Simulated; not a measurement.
# ZnS (F-43m): Si_S, q = +1, part 2 of 2

Wanted: the geometry of Si_S at charge +1 in ZnS (F-43m), and the states that it brings. We take a cell of 54 host atoms with 1 S taken out and 1 Si put in.

Plane-wave PAW DFT, r2SCAN; relaxation and single points of a defect supercell at fixed charge in a uniform background.

So far: The starting structure; Relaxing the atoms, r2SCAN.

### 2. Relaxing the atoms, r2SCAN (continued)

Level of this step: plane-wave PAW DFT, r2SCAN; relaxation of all atoms of a defect supercell at fixed charge in a uniform background; PAW set soft_1.

Relaxation path:

```csv
step,energy less that of the first step (eV),largest force component (eV/Å)
1,0.0000,1.0142
2,-0.6618,0.5893
3,-0.9653,0.0698
4,-0.9690,0.0149
```

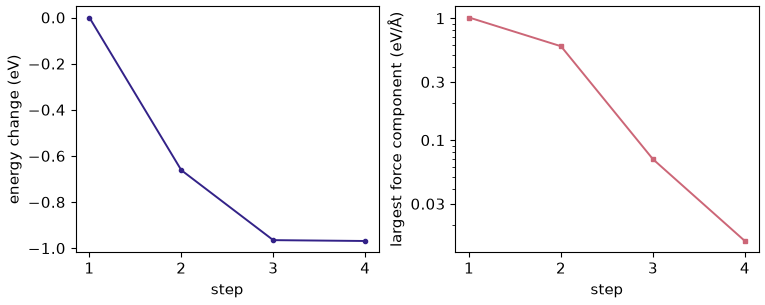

Energy and largest force along the relaxation.

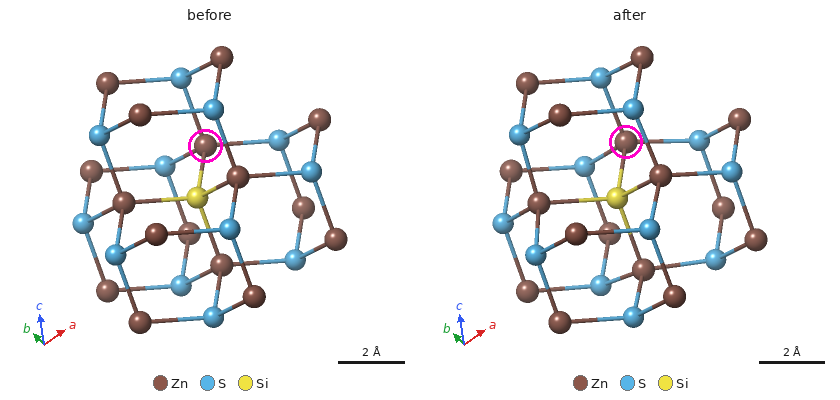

Before and after: the atoms that start within 5 Å of the centre. Zn35, which moves most, is ringed if it is among them.

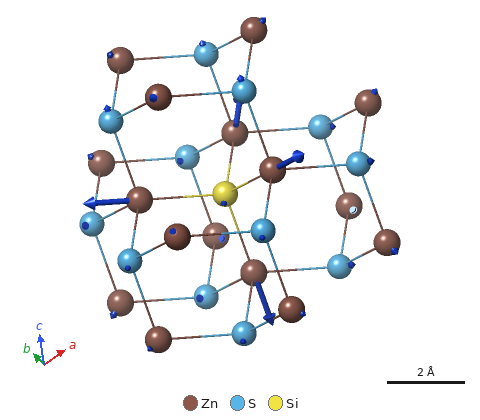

Displacements in the relaxation from the typed sites near the centre, exaggerated, the mean shift taken out; the longest in the cell stands for 0.17 Å.

The atoms that moved most (Å, from the sites as typed, ahead of the random displacement, the mean shift of all atoms taken out):

```csv
atom,dx,dy,dz,length
Zn35,0.099,0.098,0.099,0.171
Zn33,-0.097,-0.098,0.098,0.170
Zn17,0.096,-0.095,-0.095,0.166
Zn29,-0.094,0.097,-0.095,0.165
Zn45,-0.027,-0.005,-0.005,0.028
Zn3,-0.004,-0.027,-0.005,0.028
Zn7,-0.004,-0.005,-0.027,0.027
S6,0.016,0.017,-0.011,0.026
```

The largest force component ends at 0.0149 eV/Å, within the tolerance of 0.02 eV/Å. The energy fell by 0.97 eV, counted from the randomly displaced start.

Neighbours of Si10 at the end:

```csv
atom,distance (Å)
Zn17,2.495
Zn33,2.496
Zn29,2.496
Zn35,2.521
S8,3.809
S46,3.811
S4,3.812
S14,3.828
S52,3.830
S26,3.830
S48,3.831
S22,3.833
S6,3.834
S16,3.839
S28,3.840
S12,3.843
```

### 3. Levels and charges at this geometry

Defect states can disperse in a cell of this size, so the energy is taken again at a 2×2×2 shifted mesh, on the relaxed structure. This run also reports how far each state near the gap is spread, and the spin density at the nuclei.

The sampling is now a 2×2×2 shifted mesh.

File qp1_M3.point/input.yaml:

```yaml
crystal:
  checkpoint: "../qp1_M3.relax.run"
  host: checkpoint
total_charge: 1
basis:
  ecutwfc: 500
  xc_grid: 2
hamiltonian:
  xc: r2scan
  pseudopotentials: { kind: paw, paw: { folder: soft_1 } }
kpoints:
  mp_grid: { grid: [2, 2, 2], shift: [0.5, 0.5, 0.5] }
magnetization:
  spin_polarized: true
  initial_magnetization: 3
  spin_locking: { lock_magnetization: hard }
scf:
  occupations: { method: fermi_dirac, width: 0.01 }
  max_iter: 100
output:
  forces: true
  eigenvalues: true
  charged_corrections:
    epsilon: 6.09
    static_epsilon: 9.21
    defect_position: [0.25, 0.583333, 0.583333]
  eigenstates: { localisation: true }
  populations: true
  efg: {}
checkpoint:
  read: "../qp1_M3.relax.run"
  write: "../qp1_M3.point.run"
  compress: false
  write_wavefunctions: false
  write_every: 100000
```

Command:

```bash
> dft run input.yaml --threads 4 --pin off --max-ram 15073MiB --backend cpu --events-out ev --progress --plain --runs-dir out
```

Numbers of over 12 decimals in the logs are rounded to 6 here.

The log of the run:

```text
[...]
crystal.checkpoint: the structure is that of <dir>, a `relax` run, at its step 4: its result, under r2scan at a charge of 1 e; 54 atoms read, 0 with a starting moment; crystal.structure_sha256 for this input is
[...]
Crystal: 54 atoms, lattice volume = 1057.178 Å³
Basis set: ecut = 500 eV, 26813 PW (Γ), exchange–correlation on 180×180×180 points (8 copies of the dense FFT grid, shifted against one another)
Bands: 297, of which v1, the nominal top of the filled ones, is band 242 counted from 1 (241 counted from 0)
Symmetry: 1 space group operations
[...]
k-points: 4 of 8 (time reversal used)
[...]
Stability of the state it starts from, as read at its close in the collinear treatment: not read, because the mixer in use, unlike msr1, does not test its closes by its own steps (another_mixer); its run was given moments
Starting moments: Σ|m| = 3 μB on 54 of 54 sites; this step starts from the density that it was given
[...]
SCF iter  11: F=-114037.906965 eV  HF=-114037.906965 eV  |F-HF|=1.51e-8  |Δ(HF+E_count)|=   4.93e-8  Δρ=9.25e-7 (↑9.07e-7 ↓9.25e-7)  dr2=2.56e-8  dr2_τ=2.60e-10  dr2_m=9.07e-10  M=3.000 μB ∫|m|=3.137 μB  ethr=2.07e-11  ⟨swp⟩=15.1  Hψ=15707  notcnv=0
SCF 1 converged in 11 iterations: F = -114037.906965 eV  dr2 = 2.56e-8
[...]
this state was not tested for a lower state beside it, because the mixer in use, unlike msr1, does not test its closes by its own steps (another_mixer; see scf.mixing.algorithm and scf.lower_state_search)
SCF converged after 11 iterations
Magnetization: 3.0000 μB (243.0000 up, 240.0000 down)
Absolute magnetization: 3.1388 μB (∫|ρ↑−ρ↓|, with the PAW one-centre terms)
[...]
Per-site moments (μB) at R_I (Å): [(2.6649954305716713e-5, 0.958098), (0.002832, 0.957021), (-1.1371100384396318e-6, 0.953750), [... 51 left out ...]
Free energy (F): -114037.906965 eV
[...]
Internal energy: -114037.906965 eV  (E = F + TS)
E sigma→0 (E₀):  -114037.906965 eV
Fermi energy:    6.123355 (↑ 7.334188, ↓ 5.918943) eV
[...]
--- Forces (eV/Å), atoms counted from 1 ---
  atom   1  Zn     0.01618242     0.02491262     0.02877642
  atom   2  S     -0.01960804    -0.02910028    -0.02707110
  [... 1 atom left out ...]
  atom   4  S     -0.00514965    -0.04367867    -0.00254565
  [... 3 atoms left out ...]
  atom   8  S     -0.00837903    -0.00761438    -0.04817552
  [... 1 atom left out ...]
  atom  10  Si     0.05184620     0.06061574     0.05256795
  [... 3 atoms left out ...]
  atom  14  S     -0.00645131     0.00082682    -0.04795141
  [... 2 atoms left out ...]
  atom  17  Zn     0.10373328    -0.03807788    -0.04049035
  [... 8 atoms left out ...]
  atom  26  S      0.00247955    -0.01012934    -0.05516793
  [... 2 atoms left out ...]
  atom  29  Zn    -0.03989255     0.10388267    -0.03829845
  [... 3 atoms left out ...]
  atom  33  Zn    -0.03842912    -0.02973230     0.10068717
  [... 1 atom left out ...]
  atom  35  Zn     0.00716651     0.01376303     0.00796958
  [... 10 atoms left out ...]
  atom  46  S     -0.04462281    -0.00641087    -0.00781540
  [... 8 atoms left out ...]
  max |Σ_I F_I| component: 6.98e-4 eV/Å
--- PAW observables at the nuclei: V_zz in 10²¹ V/m², potentials from the cell's mean, atoms counted from 1 ---
  [... 6 lines on atoms farther from the defect left out ...]
  atom   4  S  V_zz =    +1.530499   η = 0.5770   by run symmetry: allowed
            electrostatic potential = -1632.573560 V   contact ρ = 19866.003963 e/Å³   contact ρ_s (e/Å³): all electrons +0.376979, valence +0.358622
  [... 6 lines on atoms farther from the defect left out ...]
  atom   8  S  V_zz =    +1.522693   η = 0.6042   by run symmetry: allowed
[...]
atom  10  Si V_zz =    +0.137105   η = 0.1225   by run symmetry: allowed
[...]
atom  14  S  V_zz =    +1.285467   η = 0.6507   by run symmetry: allowed
[...]
atom  17  Zn V_zz =    +5.343512   η = 0.0279   by run symmetry: allowed
[...]
atom  26  S  V_zz =    +1.284092   η = 0.6427   by run symmetry: allowed
[...]
atom  29  Zn V_zz =    +5.338956   η = 0.0242   by run symmetry: allowed
[...]
atom  33  Zn V_zz =    +5.398115   η = 0.0303   by run symmetry: allowed
[...]
atom  35  Zn V_zz =    +5.585494   η = 0.0047   by run symmetry: allowed
[...]
atom  46  S  V_zz =    +1.535784   η = 0.5807   by run symmetry: allowed
[...]
--- Charged-cell corrections in eV (Makov–Payne, q = +1.000 e, ε = 6.090 of the electrons, 9.210 with the ions) ---
[...]
E_corr1          = +0.335193  (monopole, q²α_M/2εL)
  F Makov-Payne    = n/a  (the rows are of the electrons' constant alone; dft place-levels tells what screens the charge)
[...]
--- Band table (eV; the first three rows and the last of 8) ---
[...]
[... further k-points left out ...]
--- Löwdin populations: 54 sites ---
  site symbol       q [e]    m [muB]
     0     Zn     10.6707     0.0000
     1      S      7.1238     0.0033
  [... 1 atom left out ...]
     3      S      7.0971     0.0661
  [... 3 atoms left out ...]
     7      S      7.0970     0.0662
  [... 1 atom left out ...]
     9     Si      4.8422     1.9832
  [... 3 atoms left out ...]
    13      S      7.0987     0.0641
  [... 2 atoms left out ...]
    16     Zn     10.6809     0.0167
  [... 8 atoms left out ...]
    25      S      7.0988     0.0639
  [... 2 atoms left out ...]
    28     Zn     10.6812     0.0168
  [... 3 atoms left out ...]
    32     Zn     10.6808     0.0165
  [... 1 atom left out ...]
    34     Zn     10.6822     0.0180
  [... 10 atoms left out ...]
    45      S      7.0970     0.0662
  [... 8 atoms left out ...]
  spilling = 0.010561 (of n_electrons = 483.000000)
```

Wall time 7.3 min (4 threads of Arm Neoverse V1, shared host); peak memory 8.1 GiB.

The column dr2 measures how far the density is from self-consistency, as an energy; F and HF (Harris–Foulkes) agree once it is small.

Under r2SCAN at a 2×2×2 shifted mesh the largest force component on this structure is 0.10 eV/Å, so it isn't at rest in these settings.

From eigenstates.tsv, first k-point; energies on the run's zero. The participation number counts the atoms that a state is spread over, of 54; bands count from 0.

```csv
spin,band,energy (eV),occupation,participation,largest share on,share
down,234,4.897,1.00,37.7,S22,0.04
down,235,5.013,1.00,37.8,S38,0.05
down,236,5.058,1.00,38.6,S38,0.04
down,237,5.059,1.00,38.6,S38,0.04
down,238,5.446,1.00,35.2,S24,0.05
down,239,5.446,1.00,35.2,S32,0.05
down,240,6.660,0.00,5.0,Si10,0.39
down,241,6.912,0.00,5.3,Si10,0.38
down,242,6.913,0.00,5.3,Si10,0.38
down,243,8.844,0.00,52.0,Zn1,0.02
down,244,9.509,0.00,49.1,Zn35,0.03
up,237,5.013,1.00,37.6,S20,0.05
up,238,5.359,1.00,31.7,Si10,0.06
up,239,5.359,1.00,31.7,Si10,0.06
up,240,5.524,1.00,6.8,Si10,0.33
up,241,5.854,1.00,9.7,Si10,0.27
up,242,5.855,1.00,9.7,Si10,0.27
up,243,8.807,0.00,52.3,Zn1,0.02
up,244,9.459,0.00,49.9,Zn35,0.04
up,245,9.634,0.00,49.0,Zn3,0.04
up,246,9.775,0.00,49.3,Zn35,0.05
up,247,9.785,0.00,49.3,Zn33,0.04
```

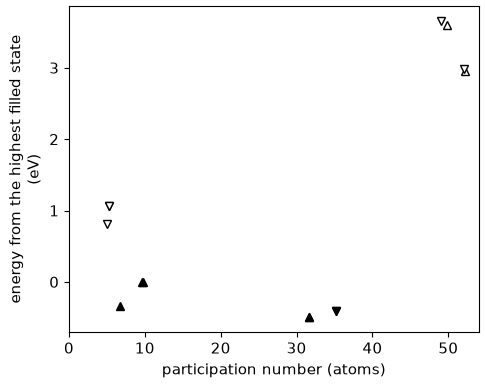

States next to the filling edge at the first k-point: energy against spread. Filled marks are occupied, open marks empty; triangles up and down are the spins.

Under r2SCAN at the first k-point of a 2×2×2 shifted mesh, the highest filled state is spin up, spread over 10 of 54 atoms, and the lowest empty one, 0.80 eV above it, is spin down, spread over 5 of 54 atoms.

Valence electrons by atom (Löwdin), nearest atoms first, with the excess over far atoms of the same element, which can also hold differences between inequivalent host sites (the log counts sites from 0):

```csv
atom,distance from the centre (Å),electrons,excess
Si10,0.02,4.842,-
Zn33,2.50,10.681,0.009
Zn29,2.50,10.681,0.010
Zn17,2.50,10.681,0.010
Zn35,2.51,10.682,0.011
S8,3.82,7.097,-0.027
S14,3.82,7.099,-0.025
S26,3.82,7.099,-0.025
```

The largest moments in the atoms' spheres: Si10 0.72, Zn17 0.06, Zn29 0.06, Zn33 0.06, Zn35 0.06, S8 0.04 μB.

Isotropic hyperfine couplings from the contact spin densities (Fermi contact term with core polarisation, no dipolar part), the largest:

```csv
atom,isotope,distance from the centre (Å),contact spin density (e/Å³),A (MHz)
Si10,29Si,0.02,0.692,-30.4
Zn35,67Zn,2.51,1.25,17.3
Zn29,67Zn,2.50,1.20,16.5
Zn17,67Zn,2.50,1.19,16.5
Zn33,67Zn,2.50,1.16,16.1
S46,33S,3.83,0.377,6.4
S4,33S,3.82,0.377,6.4
S8,33S,3.82,0.377,6.4
S16,33S,3.83,0.365,6.2
S28,33S,3.83,0.364,6.2
```

From the caveats of place-levels on the r2SCAN run of this state at a 2×2×2 shifted mesh, each cut to its opening words:

- charge +1 (3 μB): its alignment with the host at atomic sites is doubtful: the mean over the far sites moves by -0.0817 eV from their farther parts to their nearer, more than [...]
- charge +1 (3 μB): flagged: stability check not made

### 4. What came out

```json
{
 "charge": "+1",
 "total moment": "3.00 μB, locked in the input",
 "energy gained in the first finished relaxation of this state as set up": "0.97 eV, from the randomly displaced start",
 "largest displacement from the ideal sites": "0.17 Å",
 "neighbours of Si10": "Zn 2.49, Zn 2.50, Zn 2.50, Zn 2.52, S 3.81, S 3.81, S 3.81, S 3.83, S 3.83, S 3.83, S 3.83, S 3.83, S 3.83, S 3.84 Å",
 "correction by place-levels, image charge and alignment (r2SCAN)": "0.17 eV",
 "move of Si10 off its site": "0.02 Å",
 "highest filled state at the first k-point": "spin up, spread over 10 of 54 atoms",
 "lowest empty state at the first k-point": "0.80 eV above it, spin down, spread over 5 of 54 atoms",
 "largest contact hyperfine coupling": "-30 MHz (29Si, Si10)"
}
```

At charge +1 the cell relaxes by 0.97 eV from its start (a figure that depends in part on that start) in its first finished relaxation; after the last one (r2SCAN) atoms stand up to 0.17 Å from the ideal sites; at the first k-point the highest filled state is spread over 10 of 54 atoms and the lowest empty one lies 0.80 eV above it. place-levels (r2SCAN) holds charge +1 at 3 μB (lowest) and 1 μB (0.13 eV over the lowest), and puts (+1/0) at 0.66 eV above the valence top, with a gap of 2.70 eV. The energy fell by 0.969 eV from the randomly displaced start; against the sites as typed, Zn35 ends farthest off, by 0.17 Å, once the mean shift is taken out. Against a neutral run at the same places, place-levels reads the difference in charge as narrow (0.33 Å where it is widest against the cell, wide from 1.62 Å); the carrier so read can be that of either run. Keep in mind: r2SCAN makes the gap too small and tends to spread out bound carriers; force components of up to 0.10 eV/Å remain in a run at the final settings.

[Logs are printed without paths, hosts, clocks, repeated set-up lines and the standing remarks that a program may print on its own settings, such as how far it seeks lower states.]

[Hosts, paths, dates, database ids (printed as entryN), source tags and the programs' standing remarks are cut or masked in the printed files.]

[A defect's name tells the site on which it was built; relaxed atoms can leave that site.]

[For some hosts the program warned that the k-mesh of the response run may be too coarse for force constants and the static dielectric constant; such warnings are not shown here.]
